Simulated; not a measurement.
# I on the As site in AlAs: how the atoms around it move

I on the As site in AlAs, a crystal with space group F4̄3m: neutral, in a supercell of 54 atoms whose total spin moment was set to 2 μB. The atoms were relaxed with r²SCAN.

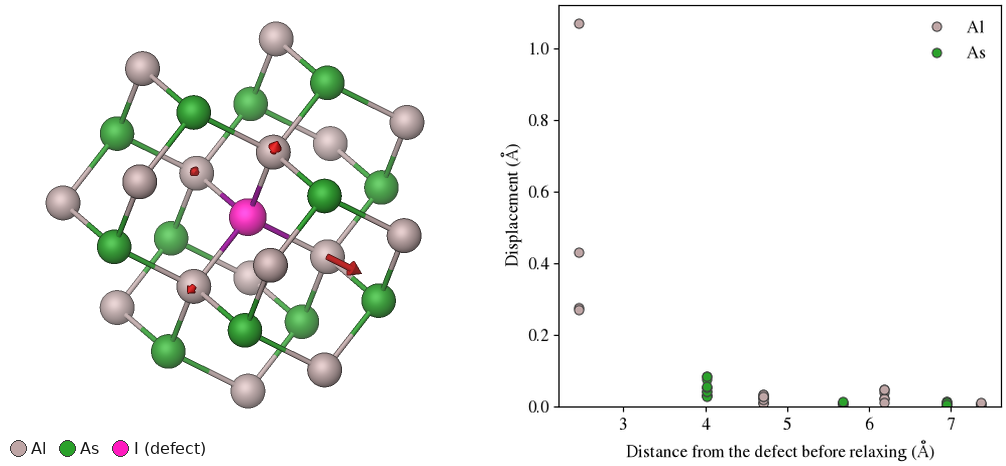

Left: the surroundings of the defect before relaxing, with arrows that show the displacements. Right: how far each other atom moves.

The nearest neighbours of the I atom are four Al. Their distance from it grows from 2.46 to 2.97 Å on average. They don't all do so alike: afterwards they lie between 2.75 and 3.49 Å away. The largest displacement of another atom is 1.07 Å; beyond 6.0 Å, half the shortest distance between a defect and its periodic image, no atom moves by more than 0.05 Å.

Run time: 55 min on 4 threads of Arm Neoverse V2, shared host (relaxation of atoms, r2SCAN, spin-polarised, Al27As26I, 54 atoms, k-mesh 2×2×2, cutoff 500 eV).
